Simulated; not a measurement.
# CH3F on BN (001), part 3 of 4

This session takes BN and sets out to adsorb CH3F from several starts and take the binding apart.

DFT PBE+D3(BJ), scalar-relativistic, plane waves, PAW.

## (4) The lowest end once more, with its density

input.yaml

```yaml
crystal:
  lattice:
    - [7.5193142762, 0.0, 0.0]
    - [-3.7596571381, 6.5119171822, 0.0]
    - [0.0, 0.0, 23.1068240696]
  atoms:
    - { symbol: B, position: [0.2222222222, 0.1111111111, 0.3462180686] }
    - { symbol: B, position: [0.2222222222, 0.4444444444, 0.3462180686] }
    - { symbol: B, position: [0.2222222222, 0.7777777778, 0.3462180686] }
    - { symbol: B, position: [0.5555555556, 0.1111111111, 0.3462180686] }
    - { symbol: B, position: [0.5555555556, 0.4444444444, 0.3462180686] }
    - { symbol: B, position: [0.5555555556, 0.7777777778, 0.3462180686] }
    - { symbol: B, position: [0.8888888889, 0.1111111111, 0.3462180686] }
    - { symbol: B, position: [0.8888888889, 0.4444444444, 0.3462180686] }
    - { symbol: B, position: [0.8888888889, 0.7777777778, 0.3462180686] }
    - { symbol: "N", position: [0.1111111111, 0.2222222222, 0.3462180686] }
    - { symbol: "N", position: [0.1111111111, 0.5555555556, 0.3462180686] }
    - { symbol: "N", position: [0.1111111111, 0.8888888889, 0.3462180686] }
    - { symbol: "N", position: [0.4444444444, 0.2222222222, 0.3462180686] }
    - { symbol: "N", position: [0.4444444444, 0.5555555556, 0.3462180686] }
    - { symbol: "N", position: [0.4444444444, 0.8888888889, 0.3462180686] }
    - { symbol: "N", position: [0.7777777778, 0.2222222222, 0.3462180686] }
    - { symbol: "N", position: [0.7777777778, 0.5555555556, 0.3462180686] }
    - { symbol: "N", position: [0.7777777778, 0.8888888889, 0.3462180686] }
    - { symbol: B, position: [0.1104752108, 0.2231016327, 0.491550872] }
    - { symbol: B, position: [0.1104593355, 0.5561188157, 0.4911222954] }
    - { symbol: B, position: [0.1104565804, 0.8897269266, 0.4912790625] }
    - { symbol: B, position: [0.4438302915, 0.2230985941, 0.491343706] }
    - { symbol: B, position: [0.4438531446, 0.5563796348, 0.4911365245] }
    - { symbol: B, position: [0.4439086302, 0.8896191187, 0.4911226244] }
    - { symbol: B, position: [0.7774386822, 0.2231281012, 0.4910786699] }
    - { symbol: B, position: [0.777226098, 0.5564015665, 0.4906929897] }
    - { symbol: B, position: [0.7771957068, 0.8896800974, 0.4911627226] }
    - { symbol: "N", position: [0.2216447789, 0.1119259239, 0.4916418966] }
    - { symbol: "N", position: [0.2217109129, 0.4452814465, 0.4913016223] }
    - { symbol: "N", position: [0.2216103061, 0.7785282259, 0.491560241] }
    - { symbol: "N", position: [0.5550261707, 0.1119468659, 0.4915285318] }
    - { symbol: "N", position: [0.5550074854, 0.4452486629, 0.4911654257] }
    - { symbol: "N", position: [0.5549419503, 0.7786126938, 0.4908529886] }
    - { symbol: "N", position: [0.8882658997, 0.1118656359, 0.4913996402] }
    - { symbol: "N", position: [0.888282111, 0.4452816618, 0.4905915601] }
    - { symbol: "N", position: [0.8883456799, 0.7785774206, 0.490991895] }
    - { symbol: C, position: [0.5329756377, -0.1541462462, 0.6384177155] }
    - { symbol: F, position: [0.6530309578, -0.2484900774, 0.6344365615] }
    - { symbol: H, position: [0.6113883803, -0.007817757, 0.6148937301] }
    - { symbol: H, position: [0.3818883114, -0.2573250724, 0.6193571436] }
    - { symbol: H, position: [0.5167407264, -0.1270730981, 0.6843119045] }
    - { symbol: C, position: [0.8758985583, 0.5153215001, 0.6367007475] }
    - { symbol: F, position: [0.9861357905, 0.4109566207, 0.6305191692] }
    - { symbol: H, position: [0.9596124477, 0.6640453117, 0.6145571744] }
    - { symbol: H, position: [0.723604651, 0.4228388694, 0.6170629461] }
    - { symbol: H, position: [0.8609396353, 0.5381125357, 0.6829638571] }
basis:
  ecutwfc: 420
kpoints:
  mp_grid: { grid: [3, 3, 1] }
hamiltonian:
  xc: pbe
  dispersion: d3bj
scf:
  occupations: { method: gaussian, width: 0.05 }
output:
  forces: true
  eigenvalues: true
  write_density: true
  volumetric_format: npy
efield:
  axis: 3
  dipole_correction: true
  ramp_width: 0.04
```

Started as:

```sh
$ dft run input.yaml --threads 4 --pin off --max-ram 12288MiB --backend cpu --events-out ev --progress --plain --runs-dir out
```

What it wrote:

```text
Warning: RAYON_NUM_THREADS=4 ignored (pool sized by the plan → 4); use --threads N
Engine: dft, aarch64-unknown-linux-gnu
Pseudopotentials: kind: paw
Pseudopotential: B, paw, valence charge 3, recommended cutoff 420 eV (normal), B.paw
Pseudopotential: N, paw, valence charge 5, recommended cutoff 420 eV (normal), N.paw
Pseudopotential: C, paw, valence charge 4, recommended cutoff 420 eV (normal), C.paw
Pseudopotential: F, paw, valence charge 7, recommended cutoff 420 eV (normal), F.paw
Pseudopotential: H, paw, valence charge 1, recommended cutoff 420 eV (normal), H.paw
Functional definition: PBE
  parameter kappa = 0.804
  parameter beta = 0.06672455060314922
  exchange = pbe_x(kappa = kappa, mu = beta*pi^2/3)
  correlation = pbe_c(beta = beta)
Crystal: 46 atoms, lattice volume = 1131.429 Å³
Basis set: ecut = 420 eV, 22133 PW (Γ), exchange–correlation on 108×108×320 points (8 copies of the dense FFT grid, shifted against one another)
Bands: 132, of which v1, the nominal top of the filled ones, is band 86 counted from 1 (85 counted from 0)
Symmetry: 1 space group operations
Space group: P1 (ITA 1), of the structure as read, at distance tolerance 1.0e-4 Å
k-points: 5 of 9 (time reversal used)
Non-local potential: B, projectors of the file, l = 0: 2, l = 1: 2, l = 2: 1
Non-local potential: N, projectors of the file, l = 0: 2, l = 1: 2, l = 2: 1
Non-local potential: C, projectors of the file, l = 0: 2, l = 1: 2, l = 2: 1
Non-local potential: F, projectors of the file, l = 0: 2, l = 1: 2, l = 2: 1
Non-local potential: H, projectors of the file, l = 0: 2, l = 1: 1
PAW form: soft (Blöchl's): semilocal exchange-correlation on the pseudo side does not see the compensation charge
PAW one-centre angular grid: B, 110 points (default); XC on 64 Gauss nodes
PAW one-centre angular grid: N, 110 points (default); XC on 64 Gauss nodes
PAW one-centre angular grid: C, 110 points (default); XC on 64 Gauss nodes
PAW one-centre angular grid: F, 110 points (default); XC on 64 Gauss nodes
PAW one-centre angular grid: H, 110 points (default); XC on 64 Gauss nodes
Initial density: superposition of atomic densities (neutral atoms: chi_scale 0, normalization atom), corrected by the library's trained network
Initial wavefunctions: pseudopotential atomic-orbital guess
Functional: x = pbe(κ = 0.804, μ = 0.2195149727645171), c = pbe(β = 0.06672455060314922)
SCF iter   1: F=—  HF=-11981.738485 eV  |F-HF|=—  |Δ(HF+E_count)|=         —  Δρ=2.05e-3  dr2=5.88e-2  ethr=1.77e-3  p=0.039 e·Å  D=6.31e-3 V/Å  ΔV_dip=-0.15 eV  dr2_dipole=1.04e-5  V_vac-E_F(+/−)=3.23/3.37 eV  ⟨swp⟩=10.2  Hψ=4031  notcnv=0  defer=96
efield: sawtooth ramp at fractional position 0.9953 (placed from the atoms, in the widest stretch of the axis that holds none; the zero of the levels goes with the place), width 0.0400; the density the first Hamiltonian is built on has a dipole p = 0.039 e·Å; the dipole correction subtracts the counter field D = 6.31e-3 V/Å, which shifts the + side's vacuum level by -0.15 eV against the − side's; the planar-averaged density in the ramp window peaks in size at 1.1e-4 e/Å³
preconditioner: auto → Resta (q_TF=auto, 1.993 Å⁻¹)  ε∞=2.0  [insulator: Δε(μ)=4.410 eV  Ē_g=14.314 eV  σ=0.050 eV  W_gap=1.00  n_scr=152 (ndim 8)  ℏωp=14.3 eV  f_vac=0.612  D(μ)=0.00/eV (n_scr^D=0)  ε∞_Penn≈2.0  vacuum switching on, ρ_ref=1.5e-2 e/Å³]
SCF iter   2: F=—  HF=-11981.742431 eV  |F-HF|=—  |Δ(HF+E_count)|=   3.95e-3  Δρ=1.12e-3  dr2=7.87e-3  ethr=3.42e-5  p=0.053 e·Å  D=8.50e-3 V/Å  ΔV_dip=-0.20 eV  dr2_dipole=4.59e-5  V_vac-E_F(+/−)=3.28/3.48 eV  ⟨swp⟩=2.0  Hψ=1212  notcnv=0  defer=180
SCF iter   3: F=—  HF=-11981.745348 eV  |F-HF|=—  |Δ(HF+E_count)|=   2.92e-3  Δρ=4.23e-4  dr2=1.69e-3  ethr=4.58e-6  p=0.055 e·Å  D=8.73e-3 V/Å  ΔV_dip=-0.20 eV  dr2_dipole=1.54e-5  V_vac-E_F(+/−)=3.33/3.54 eV  ⟨swp⟩=2.0  Hψ=910  notcnv=0  defer=180
SCF iter   4: F=—  HF=-11981.746402 eV  |F-HF|=—  |Δ(HF+E_count)|=   1.05e-3  Δρ=1.38e-4  dr2=1.67e-4  ethr=9.82e-7  p=0.054 e·Å  D=8.66e-3 V/Å  ΔV_dip=-0.20 eV  dr2_dipole=1.82e-6  V_vac-E_F(+/−)=3.37/3.57 eV  ⟨swp⟩=2.0  Hψ=910  notcnv=0  defer=180
SCF iter   5: F=—  HF=-11981.746425 eV  |F-HF|=—  |Δ(HF+E_count)|=   2.37e-5  Δρ=3.18e-5  dr2=8.36e-6  ethr=9.72e-8  p=0.053 e·Å  D=8.50e-3 V/Å  ΔV_dip=-0.20 eV  dr2_dipole=2.31e-7  V_vac-E_F(+/−)=3.38/3.58 eV  ⟨swp⟩=2.0  Hψ=888  notcnv=0  defer=180
SCF iter   6: F=—  HF=-11981.746097 eV  |F-HF|=—  |Δ(HF+E_count)|=   3.29e-4  Δρ=1.07e-5  dr2=1.16e-6  ethr=4.86e-9  p=0.052 e·Å  D=8.31e-3 V/Å  ΔV_dip=-0.19 eV  dr2_dipole=2.56e-9  V_vac-E_F(+/−)=3.38/3.57 eV  ⟨swp⟩=2.0  Hψ=1003  notcnv=0  defer=205
SCF iter   7: F=-11981.746097 eV  HF=-11981.746097 eV  |F-HF|=1.43e-7  |Δ(HF+E_count)|=   1.61e-7  Δρ=3.11e-6  dr2=8.11e-8  ethr=5.81e-11  p=0.052 e·Å  D=8.29e-3 V/Å  ΔV_dip=-0.19 eV  dr2_dipole=1.64e-10  V_vac-E_F(+/−)=3.38/3.57 eV  ⟨swp⟩=22.0  Hψ=5559  notcnv=0
SCF 1 converged in 7 iterations: F = -11981.746097 eV  dr2 = 8.11e-8
SCF converged after 7 iterations
Free energy (F): -11981.746097 eV
Harris-Foulkes:  -11981.746097 eV  (|F-HF|=1.43e-7)
Internal energy: -11981.746097 eV  (E = F + TS)
E sigma→0 (E₀):  -11981.746097 eV
Fermi energy:    -0.063033 eV
Dipole field:    D = 0.008286 V/Å  (p = 0.051807 e·Å, saw-weighted, corrected)
Work function:   Φ+ = 3.3823 eV   Φ− = 3.5737 eV
Levels:          The Fermi level and band energies are counted from a zero that moves with the ramp; work functions are not
--- Per-component energies (eV) ---
  E_band       = -1655.721832
  E_kinetic    = 3972.060479
  E_local      = -95727.491035  (includes V_loc(G=0)·N_el)
  E_nonlocal   = 1251.187378
  E_hartree    = 45927.123525
  E_xc         = -1966.048180
  E_vxc        = -2447.536659  (∫ρ·V_xc dr)
  E_paw        = -4325.119147  (= ΣΔE_a)
  E_vpaw       = -560.217069  (= ΣTr[D̂ρ^β])
  E_aug_tail   = -0.002524  (compensation charges beyond the density's cutoff)
  E_efield     = 0.000215  (sawtooth field / dipole correction)
  E_vefield    = 2.018917  (∫n·V_field dr)
  E_ewald      = 38890.799843
  E_disp       = -4.256652  (pairwise vdW)
  E_smearing   = -0.000000  (= −TS)
  E_closure    = -0.000000  (closes the sum)
  Σ components = -11981.746097   (vs F -11981.746097, Δ=0.00e0)
--- Forces (eV/Å), atoms counted from 1 ---
  atom   1  B     -0.00359077     0.00158382     0.02105732
  atom   2  B      0.00059208    -0.00055852     0.02397670
  atom   3  B     -0.00073074    -0.00288803     0.01844564
  atom   4  B      0.00185462     0.00140698     0.01828619
  atom   5  B     -0.00122591     0.00320736     0.02168436
  atom   6  B      0.00366992    -0.00185075     0.02431294
  atom   7  B      0.00153307    -0.00086879     0.02286533
  atom   8  B      0.00044986     0.00062920     0.02513514
  atom   9  B     -0.00313018    -0.00013567     0.02302222
  atom  10  N      0.00083907    -0.00070535    -0.02258755
  atom  11  N     -0.00016850     0.00234351    -0.02352288
  atom  12  N      0.00199770     0.00073652    -0.01962703
  atom  13  N      0.00063137    -0.00169839    -0.01890226
  atom  14  N      0.00019033     0.00002044    -0.02445849
  atom  15  N     -0.00246072     0.00170934    -0.01963400
  atom  16  N     -0.00215526    -0.00123116    -0.02245926
  atom  17  N     -0.00077298    -0.00002924    -0.02472592
  atom  18  N     -0.00031629     0.00031454    -0.02491464
  atom  19  B      0.00277804     0.00367299    -0.00172131
  atom  20  B      0.00144651     0.00125496     0.00256496
  atom  21  B      0.00315089    -0.00070588    -0.00017204
  atom  22  B     -0.00096008     0.00142352     0.00096692
  atom  23  B     -0.00112032    -0.00198604    -0.00136962
  atom  24  B     -0.00272245    -0.00237658     0.00101664
  atom  25  B     -0.00171181     0.00219732     0.00061987
  atom  26  B     -0.00078554    -0.00196221     0.00198067
  atom  27  B     -0.00029195    -0.00230903    -0.00274776
  atom  28  N     -0.00082801    -0.00054502     0.00064144
  atom  29  N      0.00040328    -0.00160730    -0.00047399
  atom  30  N     -0.00007351     0.00119933    -0.00130185
  atom  31  N      0.00143587     0.00006921    -0.00044242
  atom  32  N      0.00098245    -0.00001939    -0.00051349
  atom  33  N      0.00190176     0.00170863     0.00173245
  atom  34  N     -0.00073583    -0.00096929     0.00206390
  atom  35  N     -0.00063890    -0.00149197    -0.00112807
  atom  36  N     -0.00134666     0.00134718     0.00080497
  atom  37  C      0.00560218    -0.00497654    -0.00049728
  atom  38  F     -0.00826634     0.00383719     0.00305873
  atom  39  H     -0.00284266    -0.00399011     0.00033225
  atom  40  H      0.00140152     0.00539172     0.00102070
  atom  41  H      0.00320016    -0.00064952    -0.00418535
  atom  42  C      0.02309234    -0.00430618    -0.01186218
  atom  43  F     -0.03292101     0.01785516     0.00751828
  atom  44  H     -0.00620614    -0.02266742     0.00864131
  atom  45  H      0.01258399     0.01078293     0.00185805
  atom  46  H      0.00645005    -0.00226920    -0.00677802
  max |Σ_I F_I| component: 4.18e-4 eV/Å
--- Band table (eV; the first three rows and the last of 5) ---
  k-point 0: bands = ["-26.2653", "-26.2018", "-20.0401", "-19.9022", "-18.0885", "-18.0869", "-18.0822", "-18.0818", "-18.0780", "-18.0760", "-17.9898", "-17.9884", "-17.9842", "-17.9823", "-17.9792", "-17.9762", "-16.3160", "-16.3159", "-16.3143", "-16.3138", "-13.8193", "-13.6601", "-10.2537", "-10.2513", "-10.1783", "-10.1758", "-9.4828", "-9.4818", "-9.4813", "-9.4795", "-9.2124", "-9.2105", "-9.2098", "-9.2069", "-9.2066", "-9.2053", "-9.1743", "-9.1730", "-9.1716", "-9.1702", "-9.1690", "-9.1680", "-8.6937", "-8.2794", "-8.2359", "-8.2027", "-8.0326", "-7.9402", "-7.9150", "-6.9960", "-5.9161", "-5.9148", "-5.9130", "-5.9110", "-5.9101", "-5.9091", "-5.8876", "-5.8862", "-5.8849", "-5.8825", "-5.8812", "-5.8795", "-5.3522", "-5.3337", "-5.3226", "-5.3100", "-5.3076", "-5.3001", "-4.7481", "-4.6611", "-4.6285", "-4.6188", "-4.4899", "-4.4690", "-4.4638", "-4.4365", "-4.4318", "-4.3890", "-3.6657", "-3.6655", "-3.6492", "-3.6490", "-2.3510", "-2.3500", "-2.3467", "-2.3457", "2.3191", "2.3784", "2.3834", "2.3850", "2.4215", "2.7335", "3.3008", "3.6829", "4.0184", "4.3375", "4.4280", "4.5106", "4.5451", "4.5597", "4.5813", "4.6247", "4.7082", "4.8808", "4.9162", "4.9271", "4.9431", "4.9823", "5.0279", "5.3925", "5.4143", "5.4311", "5.6163", "5.7040", "5.8282", "5.9690", "5.9889", "6.0601", "6.0715", "6.1261", "6.3485", "6.4715", "6.5654", "6.5940", "6.7358", "6.8461", "6.9067", "7.1138", "7.1392", "7.1663", "7.2231", "7.2828"]
  k-point 1: bands = ["-26.2650", "-26.2020", "-19.8020", "-19.6679", "-19.1127", "-18.9908", "-18.4688", "-18.4668", "-18.3597", "-18.3580", "-17.4008", "-17.3996", "-17.3245", "-17.3235", "-17.0924", "-17.0391", "-16.6660", "-16.6655", "-16.6249", "-16.6245", "-13.8285", "-13.6512", "-10.9449", "-10.9088", "-10.4784", "-10.4768", "-10.4407", "-10.4392", "-10.1313", "-10.1303", "-10.0947", "-10.0940", "-8.6801", "-8.4437", "-8.4419", "-8.4122", "-8.4102", "-8.2995", "-8.2025", "-8.1302", "-8.1070", "-8.0962", "-8.0827", "-8.0754", "-8.0342", "-7.9688", "-7.6583", "-6.8679", "-6.8664", "-6.8539", "-6.8355", "-6.8341", "-6.8151", "-6.7066", "-6.6863", "-6.4026", "-6.3727", "-6.0986", "-6.0981", "-6.0717", "-6.0690", "-5.8764", "-5.8581", "-5.8168", "-5.0459", "-5.0427", "-5.0204", "-4.9935", "-4.6755", "-4.6335", "-4.6220", "-4.6083", "-4.5830", "-4.5593", "-4.2955", "-4.2761", "-4.1067", "-4.0866", "-3.7927", "-3.5972", "-3.5933", "-3.2091", "-3.1041", "-3.1016", "-2.6547", "-2.6520", "2.5131", "2.5833", "2.5999", "2.7788", "2.9118", "2.9172", "3.1151", "3.1469", "3.4269", "3.4385", "3.4935", "3.6858", "3.8803", "3.8898", "3.9441", "4.2028", "4.3381", "4.6228", "4.7669", "4.8624", "5.1451", "5.1470", "5.2915", "5.4239", "5.5744", "5.6423", "5.6578", "5.7374", "5.8272", "5.9003", "6.0493", "6.2356", "6.2923", "6.4118", "6.4933", "6.6198", "6.7359", "6.9171", "7.0735", "7.1244", "7.2079", "7.2378", "7.3299", "7.3930", "7.4617", "7.5290"]
  k-point 2: bands = ["-26.2650", "-26.2020", "-19.8020", "-19.6679", "-19.1127", "-18.9908", "-18.4688", "-18.4668", "-18.3600", "-18.3577", "-17.4009", "-17.3996", "-17.3248", "-17.3232", "-17.0924", "-17.0391", "-16.6661", "-16.6654", "-16.6251", "-16.6242", "-13.8245", "-13.6559", "-10.9448", "-10.9090", "-10.4783", "-10.4769", "-10.4405", "-10.4393", "-10.1312", "-10.1304", "-10.0946", "-10.0940", "-8.6684", "-8.4433", "-8.4421", "-8.4118", "-8.4103", "-8.2934", "-8.2040", "-8.1392", "-8.1129", "-8.0993", "-8.0842", "-8.0769", "-8.0299", "-7.9686", "-7.6583", "-6.8678", "-6.8664", "-6.8539", "-6.8353", "-6.8343", "-6.8152", "-6.7063", "-6.6872", "-6.4026", "-6.3727", "-6.0989", "-6.0978", "-6.0716", "-6.0691", "-5.8772", "-5.8570", "-5.8169", "-5.0458", "-5.0431", "-5.0204", "-4.9943", "-4.7145", "-4.6446", "-4.6219", "-4.6085", "-4.5687", "-4.5215", "-4.2915", "-4.2780", "-4.1067", "-4.0866", "-3.7936", "-3.5962", "-3.5941", "-3.2102", "-3.1041", "-3.1017", "-2.6553", "-2.6513", "2.5155", "2.5812", "2.5986", "2.7615", "2.9121", "2.9189", "3.1131", "3.1449", "3.4267", "3.4375", "3.5030", "3.7063", "3.8832", "3.8869", "3.9292", "4.2035", "4.3344", "4.6196", "4.7561", "4.9242", "5.1449", "5.1475", "5.2937", "5.4138", "5.5456", "5.6359", "5.6597", "5.7624", "5.8211", "5.9036", "6.0406", "6.2491", "6.2969", "6.4080", "6.4935", "6.6305", "6.7210", "6.9000", "7.0611", "7.1351", "7.2018", "7.2367", "7.3353", "7.3932", "7.4665", "7.5470"]
  k-point 4: bands = ["-26.2649", "-26.2021", "-19.8020", "-19.6680", "-19.1127", "-18.9907", "-18.4686", "-18.4671", "-18.3600", "-18.3578", "-17.4007", "-17.3998", "-17.3247", "-17.3232", "-17.0921", "-17.0395", "-16.6660", "-16.6656", "-16.6250", "-16.6243", "-13.8330", "-13.6464", "-10.9437", "-10.9096", "-10.4783", "-10.4778", "-10.4397", "-10.4393", "-10.1314", "-10.1310", "-10.0942", "-10.0938", "-8.6454", "-8.4433", "-8.4427", "-8.4113", "-8.4106", "-8.2871", "-8.2691", "-8.1851", "-8.1125", "-8.0963", "-8.0850", "-8.0731", "-8.0459", "-7.8746", "-7.6599", "-6.8674", "-6.8665", "-6.8554", "-6.8352", "-6.8344", "-6.8160", "-6.7121", "-6.6893", "-6.4027", "-6.3728", "-6.0992", "-6.0972", "-6.0711", "-6.0698", "-5.8635", "-5.8536", "-5.8251", "-5.0455", "-5.0216", "-5.0014", "-4.9795", "-4.7620", "-4.7010", "-4.6221", "-4.6094", "-4.5630", "-4.4774", "-4.2868", "-4.2795", "-4.1066", "-4.0865", "-3.7925", "-3.5967", "-3.5889", "-3.2141", "-3.1033", "-3.1010", "-2.6536", "-2.6500", "2.5253", "2.5515", "2.5918", "2.6274", "2.9133", "2.9192", "3.0778", "3.1383", "3.1593", "3.4292", "3.4398", "3.6856", "3.8812", "3.8948", "4.1866", "4.3296", "4.6452", "4.7271", "4.8387", "5.0368", "5.1252", "5.1469", "5.1485", "5.2321", "5.4750", "5.6367", "5.6423", "5.7478", "5.8435", "6.0032", "6.1104", "6.2484", "6.3411", "6.4065", "6.5339", "6.5578", "6.7619", "7.0133", "7.0821", "7.1295", "7.1954", "7.2454", "7.3119", "7.3699", "7.3960", "7.5557"]
```

Wall time 34 s (4 threads of Arm Neoverse V2, shared host); peak memory 3.1 GiB.

From the log: gap on the mesh 4.57 eV; ionisation potential 5.66 eV (top face), 5.86 eV (bottom face); electron affinity 1.10 eV (top face), 1.29 eV (bottom face); dipole along +c 0.052 e·Å per cell.

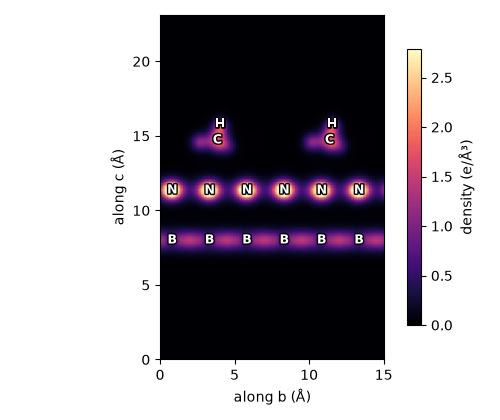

Density in a lattice plane of the grid's cell (edges 7.52 and 23.11 Å, at 0.876 of the third edge), which holds B and N and C and H. Only atoms in the plane are labelled; the density scale stops at 2.78 e/Å³. It is the smooth density of the valence electrons, not physical close to the nuclei.

[end of part 3 of 4]
